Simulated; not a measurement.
# CH₅ (doublet): one geometry, many settings at distance H1–H2 along a hydrogen transfer = 0.878 Å

What do other methods and options give for CH₅ (doublet) at this geometry, and how long do they take?

Method: the settings change from run to run; program: unnamed code, Gaussian basis.

7 further runs of the same task are left out: 6 that didn't finish, 1 set aside as unsound or not needed.

### 1 The geometry

The geometry derives from fragments relaxed apart (PBE0/def2-TZVP) and kept rigid, so it is no stationary point. A hydrogen atom is moved between rigid fragments.

6 atoms, charge 0, spin multiplicity 2.

Atoms are counted from 1 here; the program's logs count them from 0.

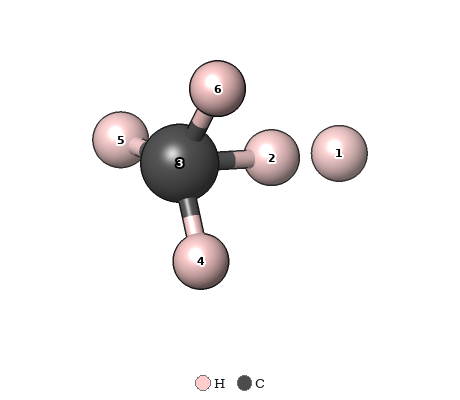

The geometry (hydrogen pink, carbon dark grey); atoms are numbered from 1 in the order of the file.

### 2 BCCD on UHF/STO-3G

The input, in.yaml:

```yaml
crystal:
  periodic: [false, false, false]
  atoms:
    - {symbol: H, position_ang: [-1.874520, 0.000000, 0.000000]}
    - {symbol: H, position_ang: [-0.996520, 0.000000, 0.000000]}
    - {symbol: C, position_ang: [0.192480, 0.000000, 0.000000]}
    - {symbol: H, position_ang: [0.192480, -1.080023, 0.000000]}
    - {symbol: H, position_ang: [0.192480, 0.540011, 0.935327]}
    - {symbol: H, position_ang: [0.192480, 0.540012, -0.935327]}
basis:
  gaussian: {orbitals: STO-3G}
magnetization: {spin_polarized: true, initial_magnetization: 1}
correlation: {method: bccd, electrons: outside_noble_gas, diis_vectors: 12}
```

The run is started by

```
$ dft run in.yaml --threads 1 --pin off --events-out ev --progress --plain --max-ram 2393MiB
```

Standard output:

```text
Functional definition: HF
  name "HF"
  cite "Fock, Z. Phys. 61, 126 (1930) doi:10.1007/BF01340294"
  parent pbe
  exchange = exact_x
  correlation = 0
130 factors; integrals over basis functions are off by at most 5.3e-5 eV
mean field evaluation 1: about -1090.9939 eV, gradient 7.1e0 eV
mean field evaluation 2: about -1091.0504 eV, gradient 7.1e0 eV
mean field evaluation 4: about -1091.6077 eV, gradient 1.0e0 eV
mean field evaluation 8: about -1091.6236 eV, gradient 1.8e-2 eV
mean field evaluation 16: about -1091.5686 eV, gradient 4.0e-1 eV
mean field -1091.62355347 eV, -40.1164256610 hartree, gradient 1.3e-6 eV, S^2 0.788039; 0 other end points of the search recorded, 0 dependent functions left out
1 core orbitals not correlated: weight in the atoms' cores, before any rotation towards them, 1.000 or more for the frozen orbitals, at most 0.000 for the correlated occupied ones
reference -1091.62355347 eV, -40.1164256610 hartree; 5, 4 occupied and 4, 5 virtual orbitals, 130 factors
second order -1.57385502 eV of doubles, -0.00000000 eV of singles
cycle   1  -2.01847023 eV  change   -4.4e-1 eV  update   5.1e-2
cycle   2  -2.28757425 eV  change   -2.7e-1 eV  update   2.4e-2
cycle   3  -2.30527058 eV  change   -1.8e-2 eV  update   6.9e-3
cycle   4  -2.30716641 eV  change   -1.9e-3 eV  update   1.6e-3
cycle   5  -2.30633018 eV  change    8.4e-4 eV  update   3.9e-4
cycle   6  -2.30685687 eV  change   -5.3e-4 eV  update   1.0e-4
cycle   7  -2.30674635 eV  change    1.1e-4 eV  update   2.6e-5
cycle   8  -2.30675694 eV  change   -1.1e-5 eV  update   9.1e-6
cycle   9  -2.30676549 eV  change   -8.6e-6 eV  update   3.1e-6
Total energy: -1093.93031896 eV, -40.2011977291 hartree
```

Wall time 0.3 s (1 thread of Arm Neoverse V1, shared host).

From the report: ⟨S²⟩ of the determinant 0.788 (pure doublet: 0.75); correlation -2.3068 eV; largest double amplitude 0.08.

### 3 NEVPT2(9,5)/def2-mTZVP

Edit in.yaml of step 2 so:

```diff
@@ -10,4 +10,4 @@
 basis:
-  gaussian: {orbitals: STO-3G}
-magnetization: {spin_polarized: true, initial_magnetization: 1}
-correlation: {method: bccd, electrons: outside_noble_gas, diis_vectors: 12}
+  gaussian: {orbitals: def2-mTZVP}
+magnetization: {spin_polarized: false, initial_magnetization: 1}
+correlation: {method: sc_nevpt2, electrons: outside_noble_gas, active_space: {window: {electrons: 9, orbitals: 5}}}
```

Launched as before.

Standard output:

```text
Functional definition: HF
  name "HF"
  cite "Fock, Z. Phys. 61, 126 (1930) doi:10.1007/BF01340294"
  parent pbe
  exchange = exact_x
  correlation = 0
358 factors; integrals over basis functions are off by at most 1.2e-3 eV
mean field evaluation 1: about -1104.3501 eV, gradient 2.0e1 eV
mean field evaluation 2: about -1104.3518 eV, gradient 2.0e1 eV
mean field evaluation 4: about -1105.4858 eV, gradient 2.1e0 eV
mean field evaluation 8: about -1105.5077 eV, gradient 7.9e-3 eV
mean field -1105.50766415 eV, -40.6266573175 hartree, gradient 4.9e-6 eV, S^2 0.750000; 0 other end points of the search recorded, 0 dependent functions left out
reference -1105.50766415 eV, -40.6266573175 hartree; 6, 5 occupied and 28, 29 virtual orbitals, 358 factors
state -1105.50766415 eV, -40.6266573175 hartree
state -1105.50766415 eV, -40.6266573175 hartree; corrected -1109.32038524 eV, -40.7667722331 hartree
Total energy: -1109.32038524 eV, -40.7667722331 hartree
```

Run time: 0.21 s. Hardware: 1 thread of Arm Neoverse V1, shared host.

From the report: 4 determinants; active occupations 2.00, 2.00, 2.00, 2.00, 1.00.

### 4 BCCD on ROHF/def2-mTZVP

Edit in.yaml of step 3 so:

```diff
@@ -12,2 +12,3 @@
 magnetization: {spin_polarized: false, initial_magnetization: 1}
-correlation: {method: sc_nevpt2, electrons: outside_noble_gas, active_space: {window: {electrons: 9, orbitals: 5}}}
+correlation: {method: bccd, electrons: outside_noble_gas}
+scf: {omitted_lower_state_checks: [cluster_reference]}
```

Launched as before.

Standard output:

```text
Functional definition: HF
  name "HF"
  cite "Fock, Z. Phys. 61, 126 (1930) doi:10.1007/BF01340294"
  parent pbe
  exchange = exact_x
  correlation = 0
these checks for a lower state are left out or cut short: cluster_reference
358 factors; integrals over basis functions are off by at most 1.2e-3 eV
mean field evaluation 1: about -1104.3501 eV, gradient 2.0e1 eV
mean field evaluation 2: about -1104.3518 eV, gradient 2.0e1 eV
mean field evaluation 4: about -1105.4858 eV, gradient 2.1e0 eV
mean field evaluation 8: about -1105.5077 eV, gradient 7.9e-3 eV
mean field -1105.50766415 eV, -40.6266573175 hartree, gradient 4.9e-6 eV, S^2 0.750000; 0 other end points of the search recorded, 0 dependent functions left out
1 core orbitals not correlated: weight in the atoms' cores, before any rotation towards them, 1.000 or more for the frozen orbitals, at most 0.000 for the correlated occupied ones
reference -1105.50766415 eV, -40.6266573175 hartree; 5, 4 occupied and 28, 29 virtual orbitals, 358 factors
second order -4.18947333 eV of doubles, -0.13635395 eV of singles
cycle   1  -4.74206388 eV  change   -4.1e-1 eV  update   5.4e-2
cycle   2  -4.90537753 eV  change   -1.6e-1 eV  update   1.9e-2
cycle   3  -4.94147344 eV  change   -3.6e-2 eV  update   7.6e-3
cycle   4  -4.94211821 eV  change   -6.4e-4 eV  update   2.4e-3
cycle   5  -4.94216757 eV  change   -4.9e-5 eV  update   9.1e-4
cycle   6  -4.94218421 eV  change   -1.7e-5 eV  update   3.6e-4
cycle   7  -4.94222836 eV  change   -4.4e-5 eV  update   1.4e-4
cycle   8  -4.94223263 eV  change   -4.3e-6 eV  update   4.0e-5
cycle   9  -4.94223016 eV  change    2.5e-6 eV  update   1.2e-5
cycle  10  -4.94223284 eV  change   -2.7e-6 eV  update   4.6e-6
Total energy: -1110.44989699 eV, -40.8082810244 hartree
Checks for a lower state left out: cluster_reference
```

Run time: 0.72 s. Hardware: 1 thread of Arm Neoverse V1, shared host.

From the report: correlation -4.9422 eV; largest double amplitude 0.04.

### 5 NEVPT2(5,4)/def2-mTZVP

Edit in.yaml of step 4 so:

```diff
@@ -12,3 +12,3 @@
 magnetization: {spin_polarized: false, initial_magnetization: 1}
-correlation: {method: bccd, electrons: outside_noble_gas}
-scf: {omitted_lower_state_checks: [cluster_reference]}
+correlation: {method: sc_nevpt2, electrons: outside_noble_gas, active_space: {window: {electrons: 5, orbitals: 4}, states: [{multiplicity: 2, weights: [1, 1]}], root: 0}}
+output: {forces: true}
```

The command is unchanged.

Standard output:

```text
Functional definition: HF
  name "HF"
  cite "Fock, Z. Phys. 61, 126 (1930) doi:10.1007/BF01340294"
  parent pbe
  exchange = exact_x
  correlation = 0
607 factors; integrals over basis functions are off by at most 2.0e-7 eV
mean field evaluation 1: about -1104.3509 eV, gradient 2.0e1 eV
mean field evaluation 2: about -1104.3518 eV, gradient 2.0e1 eV
mean field evaluation 4: about -1105.4858 eV, gradient 2.1e0 eV
mean field evaluation 8: about -1105.5077 eV, gradient 8.0e-3 eV
mean field -1105.50767212 eV, -40.6266576105 hartree, gradient 4.0e-6 eV, S^2 0.750000; 0 other end points of the search recorded, 0 dependent functions left out
reference -1105.50767212 eV, -40.6266576105 hartree; 6, 5 occupied and 28, 29 virtual orbitals, 607 factors
state -1105.56056173 eV, -40.6286012677 hartree
state -1100.10785754 eV, -40.4282180846 hartree
state -1105.56056173 eV, -40.6286012677 hartree; corrected -1109.84380689 eV, -40.7860076239 hartree
state -1100.10785754 eV, -40.4282180846 hartree; corrected -1104.05249251 eV, -40.5731807461 hartree
the calculation of the forces begins
WARN: the results are in doubt because close orbitals or states may skew the forces
Total energy: -1109.84380689 eV, -40.7860076239 hartree
Atom 0 at    -1.874520     0.000000     0.000000 Å, force    -2.113113     0.000000    -0.000000 eV/Å
Atom 1 at    -0.996520     0.000000     0.000000 Å, force    -0.327411     0.000001     0.000000 eV/Å
Atom 2 at     0.192480     0.000000     0.000000 Å, force    -0.987065    -0.000014    -0.000000 eV/Å
Atom 3 at     0.192480    -1.080023     0.000000 Å, force     1.142531    -0.065512     0.000000 eV/Å
Atom 4 at     0.192480     0.540011     0.935327 Å, force     1.142529     0.032762     0.056749 eV/Å
Atom 5 at     0.192480     0.540012    -0.935327 Å, force     1.142529     0.032762    -0.056749 eV/Å
Dipole moment:     0.051604    -0.000000    -0.000000 e Å
In doubt: close orbitals or states may skew the forces
```

Wall time 0.88 s (1 thread of Arm Neoverse V1, shared host).

From the report: 24 determinants; active occupations (of the averaged states) 2.00, 1.94, 0.58, 0.48. Mind the lines of doubt at the end of the log.

### 6 CCSD(T) on ROHF/cc-pVDZ

Edit in.yaml of step 5 so:

```diff
@@ -10,5 +10,5 @@
 basis:
-  gaussian: {orbitals: def2-mTZVP}
+  gaussian: {orbitals: cc-pVDZ}
 magnetization: {spin_polarized: false, initial_magnetization: 1}
-correlation: {method: sc_nevpt2, electrons: outside_noble_gas, active_space: {window: {electrons: 5, orbitals: 4}, states: [{multiplicity: 2, weights: [1, 1]}], root: 0}}
-output: {forces: true}
+correlation: {method: ccsd_t, electrons: outside_noble_gas}
+scf: {lower_state_search: off}
```

Launched as before.

Standard output:

```text
Functional definition: HF
  name "HF"
  cite "Fock, Z. Phys. 61, 126 (1930) doi:10.1007/BF01340294"
  parent pbe
  exchange = exact_x
  correlation = 0
these checks for a lower state are left out or cut short: stability, starts, cluster_reference, orbital_swaps, neighbouring_geometries, increment
343 factors; integrals over basis functions are off by at most 1.5e-3 eV
mean field evaluation 1: about -1104.5154 eV, gradient 1.6e1 eV
mean field evaluation 2: about -1104.5156 eV, gradient 1.6e1 eV
mean field evaluation 4: about -1105.3475 eV, gradient 2.0e0 eV
mean field evaluation 8: about -1105.3666 eV, gradient 4.9e-4 eV
mean field -1105.36653235 eV, -40.6214708197 hartree, gradient 1.2e-6 eV, S^2 0.750000; 0 other end points of the search recorded, 0 dependent functions left out
1 core orbitals not correlated: weight in the atoms' cores, before any rotation towards them, 1.000 or more for the frozen orbitals, at most 0.000 for the correlated occupied ones
reference -1105.36653235 eV, -40.6214708197 hartree; 5, 4 occupied and 33, 34 virtual orbitals, 343 factors
second order -4.87274248 eV of doubles, -0.13345596 eV of singles
cycle   1  -5.50614996 eV  change   -5.0e-1 eV  update   4.7e-2
cycle   2  -5.67993126 eV  change   -1.7e-1 eV  update   1.6e-2
cycle   3  -5.69884548 eV  change   -1.9e-2 eV  update   4.9e-3
cycle   4  -5.69917051 eV  change   -3.3e-4 eV  update   1.8e-3
cycle   5  -5.69929358 eV  change   -1.2e-4 eV  update   6.8e-4
cycle   6  -5.69929715 eV  change   -3.6e-6 eV  update   2.3e-4
cycle   7  -5.69935007 eV  change   -5.3e-5 eV  update   8.2e-5
cycle   8  -5.69934787 eV  change    2.2e-6 eV  update   2.1e-5
cycle   9  -5.69934746 eV  change    4.2e-7 eV  update   5.4e-6
perturbative correction -0.12935925 eV, -0.0047538648 hartree
Total energy: -1111.19523906 eV, -40.8356718403 hartree
Checks for a lower state left out: stability, starts, cluster_reference, orbital_swaps, neighbouring_geometries, increment
```

It took 0.78 s on 1 thread of Arm Neoverse V1, shared host.

From the report: correlation -5.8287 eV; T1 0.018; largest double amplitude 0.05.

### 7 CCSD(T) on UHF/cc-pVDZ

Edit in.yaml of step 6 so:

```diff
@@ -11,4 +11,4 @@
   gaussian: {orbitals: cc-pVDZ}
-magnetization: {spin_polarized: false, initial_magnetization: 1}
+magnetization: {spin_polarized: true, initial_magnetization: 1}
 correlation: {method: ccsd_t, electrons: outside_noble_gas}
-scf: {lower_state_search: off}
+accuracy: high
```

Same command.

Standard output:

```text
Functional definition: HF
  name "HF"
  cite "Fock, Z. Phys. 61, 126 (1930) doi:10.1007/BF01340294"
  parent pbe
  exchange = exact_x
  correlation = 0
876 factors; integrals over basis functions are off by at most 2.9e-9 eV
mean field evaluation 1: about -1104.5084 eV, gradient 1.3e1 eV
mean field evaluation 2: about -1104.5086 eV, gradient 1.3e1 eV
mean field evaluation 4: about -1105.5933 eV, gradient 1.7e0 eV
mean field evaluation 8: about -1105.6290 eV, gradient 1.8e-3 eV
mean field evaluation 16: about -1105.6242 eV, gradient 5.2e-1 eV
mean field -1105.62903061 eV, -40.6311174528 hartree, gradient 2.1e-8 eV, S^2 0.781422; 0 other end points of the search recorded, 0 dependent functions left out
1 core orbitals not correlated: weight in the atoms' cores, before any rotation towards them, 1.000 or more for the frozen orbitals, at most 0.000 for the correlated occupied ones
reference -1105.62903061 eV, -40.6311174528 hartree; 5, 4 occupied and 33, 34 virtual orbitals, 876 factors
second order -4.67727515 eV of doubles, -0.00000000 eV of singles
cycle   1  -5.21803712 eV  change   -5.4e-1 eV  update   5.1e-2
cycle   2  -5.42140545 eV  change   -2.0e-1 eV  update   2.0e-2
cycle   3  -5.44409303 eV  change   -2.3e-2 eV  update   6.8e-3
cycle   4  -5.44323906 eV  change    8.5e-4 eV  update   2.2e-3
cycle   5  -5.44326526 eV  change   -2.6e-5 eV  update   6.3e-4
cycle   6  -5.44327857 eV  change   -1.3e-5 eV  update   1.7e-4
cycle   7  -5.44328261 eV  change   -4.0e-6 eV  update   6.2e-5
cycle   8  -5.44327500 eV  change    7.6e-6 eV  update   2.2e-5
cycle   9  -5.44327230 eV  change    2.7e-6 eV  update   7.0e-6
cycle  10  -5.44327295 eV  change   -6.5e-7 eV  update   2.4e-6
cycle  11  -5.44327255 eV  change    4.0e-7 eV  update   8.0e-7
cycle  12  -5.44327240 eV  change    1.5e-7 eV  update   2.9e-7
cycle  13  -5.44327224 eV  change    1.6e-7 eV  update   1.1e-7
cycle  14  -5.44327226 eV  change   -2.0e-8 eV  update   3.8e-8
cycle  15  -5.44327225 eV  change    1.0e-8 eV  update   2.1e-8
cycle  16  -5.44327226 eV  change   -1.2e-8 eV  update   1.2e-8
cycle  17  -5.44327207 eV  change    1.9e-7 eV  update   5.9e-8
cycle  18  -5.44327205 eV  change    1.9e-8 eV  update   1.8e-8
cycle  19  -5.44327206 eV  change   -6.7e-9 eV  update   5.1e-9
cycle  20  -5.44327206 eV  change   -4.7e-9 eV  update   1.8e-9
cycle  21  -5.44327206 eV  change  -8.2e-10 eV  update  5.4e-10
perturbative correction -0.12214561 eV, -0.0044887684 hartree
Total energy: -1111.19444829 eV, -40.8356427798 hartree
```

It took 1.6 s on 1 thread of Arm Neoverse V1, shared host.

From the report: ⟨S²⟩ of the determinant 0.781 (pure doublet: 0.75); correlation -5.5654 eV; T1 0.013; largest double amplitude 0.05.

### 8 NEVPT2(7,4)/cc-pVDZ

Edit in.yaml of step 7 so:

```diff
@@ -11,4 +11,3 @@
   gaussian: {orbitals: cc-pVDZ}
-magnetization: {spin_polarized: true, initial_magnetization: 1}
-correlation: {method: ccsd_t, electrons: outside_noble_gas}
-accuracy: high
+magnetization: {spin_polarized: false, initial_magnetization: 1}
+correlation: {method: sc_nevpt2, electrons: all, active_space: {window: {electrons: 7, orbitals: 4}}}
```

Same command.

Standard output:

```text
Functional definition: HF
  name "HF"
  cite "Fock, Z. Phys. 61, 126 (1930) doi:10.1007/BF01340294"
  parent pbe
  exchange = exact_x
  correlation = 0
343 factors; integrals over basis functions are off by at most 1.5e-3 eV
mean field evaluation 1: about -1104.5154 eV, gradient 1.6e1 eV
mean field evaluation 2: about -1104.5156 eV, gradient 1.6e1 eV
mean field evaluation 4: about -1105.3475 eV, gradient 2.0e0 eV
mean field evaluation 8: about -1105.3666 eV, gradient 4.9e-4 eV
mean field -1105.36653235 eV, -40.6214708197 hartree, gradient 1.2e-6 eV, S^2 0.750000; 0 other end points of the search recorded, 0 dependent functions left out
reference -1105.36653235 eV, -40.6214708197 hartree; 6, 5 occupied and 33, 34 virtual orbitals, 343 factors
state -1105.36653235 eV, -40.6214708197 hartree
state -1105.36653235 eV, -40.6214708197 hartree; corrected -1110.10063819 eV, -40.7954460001 hartree
WARN: 3 active orbitals are nearly empty or full. The corrections depend on them more than the energy does, and are more stable in an active space without them
Total energy: -1110.10063819 eV, -40.7954460001 hartree
```

Wall time 0.33 s (1 thread of Arm Neoverse V1, shared host).

From the report: 3 determinants; active occupations 2.00, 2.00, 2.00, 1.00. The report marks this result as in doubt.

### 9 NEVPT2(9,7)/cc-pVDZ

Edit in.yaml of step 8 so:

```diff
@@ -12,2 +12,3 @@
 magnetization: {spin_polarized: false, initial_magnetization: 1}
-correlation: {method: sc_nevpt2, electrons: all, active_space: {window: {electrons: 7, orbitals: 4}}}
+correlation: {method: sc_nevpt2, electrons: outside_noble_gas, active_space: {window: {electrons: 9, orbitals: 7}, states: [{multiplicity: 2, weights: [1, 1, 1, 0.5]}]}}
+output: {forces: true}
```

The command is unchanged.

Standard output:

```text
Functional definition: HF
  name "HF"
  cite "Fock, Z. Phys. 61, 126 (1930) doi:10.1007/BF01340294"
  parent pbe
  exchange = exact_x
  correlation = 0
714 factors; integrals over basis functions are off by at most 2.3e-7 eV
mean field evaluation 1: about -1104.5154 eV, gradient 1.6e1 eV
mean field evaluation 2: about -1104.5156 eV, gradient 1.6e1 eV
mean field evaluation 4: about -1105.3475 eV, gradient 2.0e0 eV
mean field evaluation 8: about -1105.3666 eV, gradient 4.9e-4 eV
mean field -1105.36655296 eV, -40.6214715771 hartree, gradient 1.2e-6 eV, S^2 0.750000; 0 other end points of the search recorded, 0 dependent functions left out
reference -1105.36655296 eV, -40.6214715771 hartree; 6, 5 occupied and 33, 34 virtual orbitals, 714 factors
state -1106.10898671 eV, -40.6487555142 hartree
state -1099.87012340 eV, -40.4194815162 hartree
state -1098.40588561 eV, -40.3656717701 hartree
state -1096.90762618 eV, -40.3106117514 hartree
state -1106.10898671 eV, -40.6487555142 hartree; corrected -1110.04485809 eV, -40.7933961195 hartree
state -1099.87012340 eV, -40.4194815162 hartree; corrected -1103.80556222 eV, -40.5641062255 hartree
state -1098.40588561 eV, -40.3656717701 hartree; corrected -1102.45216431 eV, -40.5143697694 hartree
state -1096.90762618 eV, -40.3106117514 hartree; corrected -1101.21947318 eV, -40.4690692060 hartree
the calculation of the forces begins
WARN: the results are in doubt because close orbitals or states may skew the forces
Total energy: -1104.83209178 eV, -40.6018304907 hartree
Atom 0 at    -1.874520     0.000000     0.000000 Å, force    -2.915715     0.020945     0.000000 eV/Å
Atom 1 at    -0.996520     0.000000     0.000000 Å, force    -1.928214    -0.017506    -0.000000 eV/Å
Atom 2 at     0.192480     0.000000     0.000000 Å, force     3.604078     0.918400    -0.000000 eV/Å
Atom 3 at     0.192480    -1.080023     0.000000 Å, force     0.427160    -1.714653     0.000000 eV/Å
Atom 4 at     0.192480     0.540011     0.935327 Å, force     0.406346     0.396407     1.298985 eV/Å
Atom 5 at     0.192480     0.540012    -0.935327 Å, force     0.406346     0.396407    -1.298985 eV/Å
Dipole moment:     0.075225    -0.025489     0.000000 e Å
In doubt: close orbitals or states may skew the forces
```

Run time: 5.5 s. Hardware: 1 thread of Arm Neoverse V1, shared host.

From the report: 390 determinants; active occupations (of the averaged states) 2.00, 1.99, 1.86, 1.72, 1.08, 0.29, 0.06. The program marks this result as in doubt; its last lines say why.

### 10 All runs side by side

Where basis and cores are those of an earlier UCCSDT(Q)/cc-pVDZ run (-1111.2150 eV), and the state is the same kind, the miss against it is given. † marks a result that the program doubts.

| level | correlated | functions | energy (eV) | from UCCSDT(Q) (meV) | time |
| --- | --- | --- | --- | --- | --- |
| BCCD on UHF/STO-3G | outside noble gas | 10 | -1093.9303 |  | 0.3 s |
| NEVPT2(9,5)/def2-mTZVP | outside noble gas | 34 | -1109.3204 |  | 0.21 s |
| BCCD on ROHF/def2-mTZVP | outside noble gas | 34 | -1110.4499 |  | 0.72 s |
| NEVPT2(5,4)/def2-mTZVP (lowest root of an average) † | outside noble gas | 34 | -1109.8438 |  | 0.88 s |
| CCSD(T) on ROHF/cc-pVDZ | outside noble gas | 39 | -1111.1952 | 19.8 | 0.78 s |
| CCSD(T) on UHF/cc-pVDZ | outside noble gas | 39 | -1111.1944 | 20.6 | 1.6 s |
| NEVPT2(7,4)/cc-pVDZ † | all | 39 | -1110.1006 |  | 0.33 s |
| NEVPT2(9,7)/cc-pVDZ (mean of several states) † | outside noble gas | 39 | -1104.8321 |  | 5.5 s |

### 11 Summary of results

```
quantity                                                  value
    runs                                                      8
quickest                         NEVPT2(9,5)/def2-mTZVP, 0.21 s
 slowest  NEVPT2(9,7)/cc-pVDZ (mean of several states) †, 5.5 s
```

What this shows: Total energies in different bases, with other cores or another treatment of relativity can't be set against each other. NEVPT2(9,7)/cc-pVDZ (mean of several states) † took 26 times as long as NEVPT2(9,5)/def2-mTZVP; the jobs differ in more than the method. Among the correlated runs with a miss given, it spans +20 to +21 meV.
